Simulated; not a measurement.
**TaN (triplet): RPA-PBE over vertical spin and charge gaps, def2-TZVPP**

Aim: run TaN (triplet) with these functionals over vertical spin and charge gaps, and hold them against the top wave-function level at the same points.

Computed with an electronic-structure code, Gaussian basis. Level: def2-TZVPP, all electrons in the functionals, frozen cores in the correlation of double hybrids and RPA.

The runs, in order: RPA-PBE, at charge 0, triplet; charge 0, singlet; charge 0, quintet; charge 1, doublet; charge 1, quartet.

13 further runs of the same task are left out: 7 for a known fault of the program, 6 set aside as unsound or not needed.

### Step 1. What is computed

The geometry is a PBE0/def2-TZVP stationary point (not a proven minimum). No spin-orbit coupling is included. Elements past krypton take def2 core potentials.

2 atoms, charge 0, spin multiplicity 3.

Atoms are counted from 1 here; the program's logs count them from 0.

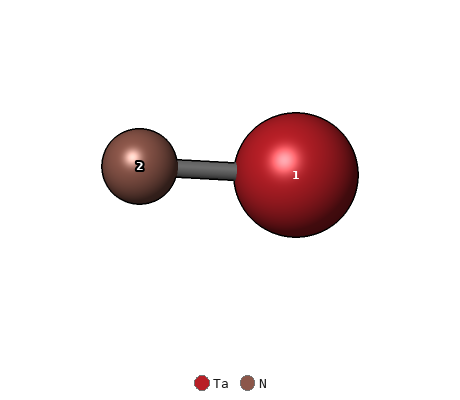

The geometry (tantalum red, nitrogen brown); atoms are numbered from 1 in the order of the file.

No dispersion term is added.

The geometry shown and the zero of energy belong to the point charge 0, triplet. The yardstick, UCCSD(T), and other wave-function levels (R restricted, U unrestricted, valence and pair active spaces) come from earlier runs.

### Step 2. RPA-PBE, charge 0, triplet

File in.yaml:

```yaml
crystal:
  periodic: [false, false, false]
  atoms:
    - {symbol: Ta, position_ang: [0.000000, 0.000000, 0.000000]}
    - {symbol: N, position_ang: [0.000000, 0.000000, 1.681000]}
basis:
  gaussian: {orbitals: def2-TZVPP}
magnetization: {spin_polarized: true, initial_magnetization: 2}
hamiltonian: {xc: {name: PBE}}
correlation: {method: rpa, electrons: outside_noble_gas}
```

Command:

```bash
$ dft run in.yaml --threads 1 --pin off --events-out ev --progress --plain --max-ram 2816MiB --backend cpu
```

Log:

```text
Functional definition: PBE
  name "PBE"
  cite "Perdew, Burke & Ernzerhof, Phys. Rev. Lett. 77, 3865 (1996) doi:10.1103/PhysRevLett.77.3865"
  parent pbe
  parameter kappa = 0.804
  parameter beta = 0.06672455060314922
  exchange = pbe_x(kappa = kappa, mu = beta*pi^2/3)
  correlation = pbe_c(beta = beta)
559 factors; integrals over basis functions are off by at most 1.3e-3 eV
mean field evaluation 1: about -3016.2709 eV, gradient 7.3e1 eV
mean field evaluation 2: about -3016.2654 eV, gradient 7.3e1 eV
mean field evaluation 4: about -3033.5785 eV, gradient 2.7e1 eV
mean field evaluation 8: about -3038.0253 eV, gradient 2.7e0 eV
mean field evaluation 16: about -3038.0544 eV, gradient 7.0e-4 eV
mean field evaluation 32: about -3038.0542 eV, gradient 5.2e-2 eV
mean field evaluation 64: about -3037.2002 eV, gradient 1.3e1 eV
mean field evaluation 96: about -2995.6872 eV, gradient 4.5e1 eV
mean field -3038.05442122 eV, -111.6464407125 hartree, gradient 8.7e-6 eV, S^2 2.019354; 3 other end points of the search recorded, 0 dependent functions left out
5 core orbitals not correlated: weight in the atoms' cores, before any rotation towards them, 0.988 or more for the frozen orbitals, at most 0.008 for the correlated occupied ones
reference -3012.86613240 eV, -110.7207881716 hartree; 6, 4 occupied and 76, 78 virtual orbitals, 559 factors
Total energy: -3027.15014215 eV, -111.2457158480 hartree
```

Run time: 7 s. Hardware: 1 thread of AMD EPYC 7R13, shared host.

From the report: ⟨S²⟩ of the determinant 2.019 (pure triplet: 2.00).

### Step 3. RPA-PBE, charge 0, singlet

Changes to in.yaml since step 2:

```diff
@@ -7,3 +7,3 @@
   gaussian: {orbitals: def2-TZVPP}
-magnetization: {spin_polarized: true, initial_magnetization: 2}
+magnetization: {spin_polarized: true, initial_magnetization: 0}
 hamiltonian: {xc: {name: PBE}}
```

Launched as before.

Log, cut to the lines that bear on the results:

```text
Functional definition: PBE
  name "PBE"
  cite "Perdew, Burke & Ernzerhof, Phys. Rev. Lett. 77, 3865 (1996) doi:10.1103/PhysRevLett.77.3865"
  parent pbe
[...]
559 factors; integrals over basis functions are off by at most 1.3e-3 eV
[...]
mean field -3038.34224109 eV, -111.6570178976 hartree, gradient 1.7e-6 eV, S^2 0.579147; 10 other end points of the search recorded, 0 dependent functions left out
5 core orbitals not correlated: weight in the atoms' cores, before any rotation towards them, 0.990 or more for the frozen orbitals, at most 0.007 for the correlated occupied ones
reference -3012.71743890 eV, -110.7153237865 hartree; 5, 5 occupied and 77, 77 virtual orbitals, 559 factors
Total energy: -3027.51744771 eV, -111.2592140782 hartree
```

It took 18 s on 1 thread of AMD EPYC 7R13, shared host.

From the report: ⟨S²⟩ of the determinant 0.579 (pure singlet: 0.00). The determinant is far from a pure spin state, so its energy mixes those of several spin states (harmless only where they are near-degenerate, as at dissociation).

From charge 0, triplet: -8.5 kcal/mol.

### Step 4. RPA-PBE, charge 0, quintet

Changes to in.yaml since step 3:

```diff
@@ -7,3 +7,3 @@
   gaussian: {orbitals: def2-TZVPP}
-magnetization: {spin_polarized: true, initial_magnetization: 0}
+magnetization: {spin_polarized: true, initial_magnetization: 4}
 hamiltonian: {xc: {name: PBE}}
```

Launched as before.

Log, cut to the lines that bear on the results:

```text
Functional definition: PBE
  name "PBE"
  cite "Perdew, Burke & Ernzerhof, Phys. Rev. Lett. 77, 3865 (1996) doi:10.1103/PhysRevLett.77.3865"
  parent pbe
[...]
559 factors; integrals over basis functions are off by at most 1.3e-3 eV
[...]
mean field -3035.61125070 eV, -111.5566558522 hartree, gradient 6.9e-6 eV, S^2 6.010339; 11 other end points of the search recorded, 0 dependent functions left out
5 core orbitals not correlated: weight in the atoms' cores, before any rotation towards them, 0.986 or more for the frozen orbitals, at most 0.009 for the correlated occupied ones
reference -3011.81479837 eV, -110.6821523588 hartree; 7, 3 occupied and 75, 79 virtual orbitals, 559 factors
Total energy: -3024.74702103 eV, -111.1574027757 hartree
```

Run time: 17 s. Hardware: 1 thread of AMD EPYC 7R13, shared host.

From the report: ⟨S²⟩ of the determinant 6.010 (pure quintet: 6.00).

From charge 0, triplet: +55.4 kcal/mol.

### Step 5. RPA-PBE, charge 1, doublet

Changes to in.yaml since step 4:

```diff
@@ -7,3 +7,4 @@
   gaussian: {orbitals: def2-TZVPP}
-magnetization: {spin_polarized: true, initial_magnetization: 4}
+total_charge: 1
+magnetization: {spin_polarized: true, initial_magnetization: 1}
 hamiltonian: {xc: {name: PBE}}
```

Same command.

Log, cut to the lines that bear on the results:

```text
Functional definition: PBE
  name "PBE"
  cite "Perdew, Burke & Ernzerhof, Phys. Rev. Lett. 77, 3865 (1996) doi:10.1103/PhysRevLett.77.3865"
  parent pbe
[...]
559 factors; integrals over basis functions are off by at most 1.3e-3 eV
[...]
mean field -3029.97168869 eV, -111.3494057709 hartree, gradient 3.4e-6 eV, S^2 0.758485; 6 other end points of the search recorded, 0 dependent functions left out
5 core orbitals not correlated: weight in the atoms' cores, before any rotation towards them, 0.990 or more for the frozen orbitals, at most 0.007 for the correlated occupied ones
reference -3005.33983083 eV, -110.4442016905 hartree; 5, 4 occupied and 77, 78 virtual orbitals, 559 factors
Total energy: -3019.20361629 eV, -110.9536864090 hartree
```

Run time: 16 s. Hardware: 1 thread of AMD EPYC 7R13, shared host.

From the report: ⟨S²⟩ of the determinant 0.758 (pure doublet: 0.75).

From charge 0, triplet: +183.3 kcal/mol.

### Step 6. RPA-PBE, charge 1, quartet

Changes to in.yaml since step 5:

```diff
@@ -8,3 +8,3 @@
 total_charge: 1
-magnetization: {spin_polarized: true, initial_magnetization: 1}
+magnetization: {spin_polarized: true, initial_magnetization: 3}
 hamiltonian: {xc: {name: PBE}}
```

Launched as before.

Log, cut to the lines that bear on the results:

```text
Functional definition: PBE
  name "PBE"
  cite "Perdew, Burke & Ernzerhof, Phys. Rev. Lett. 77, 3865 (1996) doi:10.1103/PhysRevLett.77.3865"
  parent pbe
[...]
559 factors; integrals over basis functions are off by at most 1.3e-3 eV
[...]
mean field -3028.49298059 eV, -111.2950642506 hartree, gradient 1.7e-6 eV, S^2 3.754802; 14 other end points of the search recorded, 0 dependent functions left out
5 core orbitals not correlated: weight in the atoms' cores, before any rotation towards them, 0.988 or more for the frozen orbitals, at most 0.008 for the correlated occupied ones
reference -3005.43698256 eV, -110.4477719508 hartree; 6, 3 occupied and 76, 79 virtual orbitals, 559 factors
Total energy: -3017.65735792 eV, -110.8968624621 hartree
```

Run time: 16 s. Hardware: 1 thread of AMD EPYC 7R13, shared host.

From the report: ⟨S²⟩ of the determinant 3.755 (pure quartet: 3.75).

From charge 0, triplet: +218.9 kcal/mol.

### Step 7. The comparison

No level is safe as a reference over these points; UCCSD(T) serves as a yardstick only. It comes from earlier runs at the same points. Energies in kcal/mol, counted from charge 0, triplet; blanks weren't run or aren't comparable.

```csv
level,triplet to singlet,triplet to quintet,ionisation to the doublet cation,ionisation to the quartet cation
UCCSD(T),-9.9,57.7,177.2,212.5
RPA-PBE,-8.5,55.4,183.3,218.9
```

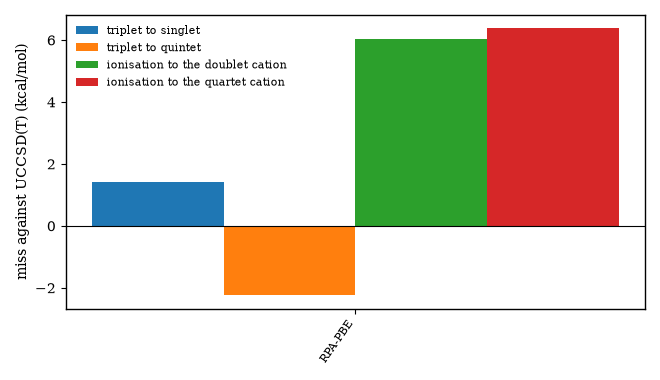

Misses of the gaps against UCCSD(T).

Largest miss and mean time a point (UCCSD(T) took 47 s a point; shared hosts):

| level | largest miss (kcal/mol) | where | time a point |
| --- | --- | --- | --- |
| RPA-PBE | +6.4 | ionisation to the quartet cation | 15 s |

### Step 8. What came out

| quantity | value |
| --- | --- |
| triplet to singlet, UCCSD(T) | -9.9 kcal/mol |
| triplet to quintet, UCCSD(T) | 57.7 kcal/mol |
| ionisation to the doublet cation, UCCSD(T) | 177.2 kcal/mol |
| ionisation to the quartet cation, UCCSD(T) | 212.5 kcal/mol |
| largest miss, RPA-PBE | +6.4 kcal/mol (ionisation to the quartet cation) |

In words: RPA-PBE strays by up to 6.4 kcal/mol, at ionisation to the quartet cation. RPA-PBE clearly breaks the spin symmetry at some points (⟨S²⟩ up to 0.58 above the pure value), so energy there is bought with a mixed spin. Functionals and the yardstick converge differently with the basis, so part of each miss in def2-TZVPP is the basis. The yardstick itself may be off where one determinant is a poor start.
